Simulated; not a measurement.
**Run report: SiHSCl3, single-point calculation**

The run: single-point calculation of SiHSCl3 (Si(SH)Cl3). Method and program: RKS BLYP-d3bjatm/STO-3G.

Some settings of this run were made unusual or wrong on purpose. The geometry comes from this level: PBE0-D4/def2-SVP.

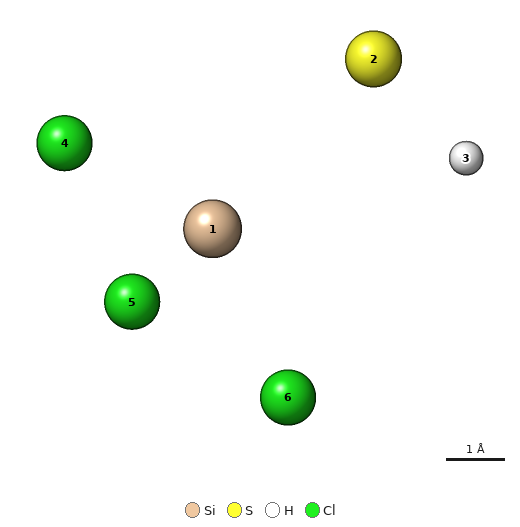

*The structure as given in the input (ball-and-stick view, seen at an oblique angle; atoms are numbered from 1 in the order of the input).*

The input:
```yaml
crystal:
  periodic: [false, false, false]
  atoms:
    - {symbol: Si, position_ang: [0.484969, -0.016195, -0.786940]}
    - {symbol: S, position_ang: [0.732141, 0.096916, 3.303809]}
    - {symbol: H, position_ang: [-1.940842, 0.007847, 3.550221]}
    - {symbol: Cl, position_ang: [3.813531, -0.098143, -1.997694]}
    - {symbol: Cl, position_ang: [-1.392792, 3.179247, -2.021377]}
    - {symbol: Cl, position_ang: [-1.332364, -2.878833, -2.099141]}
basis:
  gaussian: {orbitals: STO-3G}
hamiltonian: {xc: {name: BLYP}, dispersion: d3bjatm}
```

Command:
```bash
dft run in.yaml --threads 4 --pin off --events-out ev --progress --plain --max-ram 3916MiB
```

What the program printed:
```
Functional definition: BLYP
  name "BLYP"
  cite "Becke, Phys. Rev. A 38, 3098 (1988) doi:10.1103/PhysRevA.38.3098"
  cite "Lee, Yang & Parr, Phys. Rev. B 37, 785 (1988) doi:10.1103/PhysRevB.37.785"
  parameter beta = 0.0042
  parameter a = 0.04918
  parameter b = 0.132
  parameter c = 0.2533
  parameter d = 0.349
  exchange = b88_x(beta = beta)
  correlation = lyp_c(a = a, b = b, c = c, d = d)
467 factors; integrals over basis functions are off by at most 1.4e-5 eV
mean field evaluation 1: about -55628.4285 eV, gradient 3.8e1 eV
mean field evaluation 2: about -55316.3505 eV, gradient 3.0e1 eV
mean field evaluation 4: about -55511.4981 eV, gradient 8.1e1 eV
mean field evaluation 8: about -55632.9645 eV, gradient 3.1e1 eV
mean field evaluation 16: about -55655.4042 eV, gradient 2.9e0 eV
mean field evaluation 32: about -55655.8000 eV, gradient 1.3e0 eV
mean field evaluation 64: about -55655.8181 eV, gradient 3.7e-2 eV
mean field evaluation 96: about -55655.8187 eV, gradient 4.0e-6 eV
mean field evaluation 128: about -55655.8192 eV, gradient 2.1e-1 eV
mean field evaluation 160: about -55655.8178 eV, gradient 1.2e-2 eV
mean field evaluation 192: about -55654.7668 eV, gradient 1.3e1 eV
mean field evaluation 224: about -55655.7991 eV, gradient 1.7e0 eV
mean field evaluation 256: about -55640.7456 eV, gradient 4.2e1 eV
mean field evaluation 288: about -55655.8034 eV, gradient 2.9e-1 eV
mean field evaluation 320: about -55655.8226 eV, gradient 1.7e-3 eV
mean field evaluation 352: about -55655.8204 eV, gradient 3.1e-2 eV
mean field evaluation 384: about -55655.8128 eV, gradient 3.4e-1 eV
mean field evaluation 416: about -55655.8195 eV, gradient 1.6e-1 eV
mean field evaluation 448: about -55655.8194 eV, gradient 1.2e-2 eV
mean field evaluation 480: about -55643.9832 eV, gradient 3.2e1 eV
mean field evaluation 512: about -55655.8229 eV, gradient 7.9e-2 eV
mean field evaluation 544: about -55655.8226 eV, gradient 9.0e-2 eV
mean field evaluation 576: about -55655.8218 eV, gradient 7.2e-2 eV
mean field evaluation 608: about -55653.9122 eV, gradient 9.9e0 eV
mean field evaluation 640: about -55655.8136 eV, gradient 3.9e-2 eV
mean field evaluation 672: about -55655.8206 eV, gradient 3.2e-1 eV
mean field evaluation 704: about -55655.8186 eV, gradient 9.8e-2 eV
mean field -55655.82348124 eV, -2045.3137880636 hartree, gradient 2.3e-6 eV, S^2 0.000000; 18 other end points of the search recorded, 0 dependent functions left out
reference -55655.82389124 eV, -2045.3138031307 hartree; 41, 41 occupied and 5, 5 virtual orbitals, 467 factors
Total energy: -55656.09643811 eV, -2045.3238190435 hartree
```

Outcome:

```tsv
quantity	value
outcome	converged
total energy	−55656.0964 eV
mean-field energy	−55655.8239 eV
dispersion energy	−0.2725 eV
SCF solution under orbital rotations	stable
hardware	4 threads of AMD EPYC, 31 GiB of memory available, shared host
wall time	6 s (CPU time 20 s)
peak memory	0.4 GiB
```

What went wrong:

This input holds a deliberate fault: the coordinates are scaled as if typed in the wrong unit. The run converged all the same; its numbers are those of the faulty input and shouldn't be used.
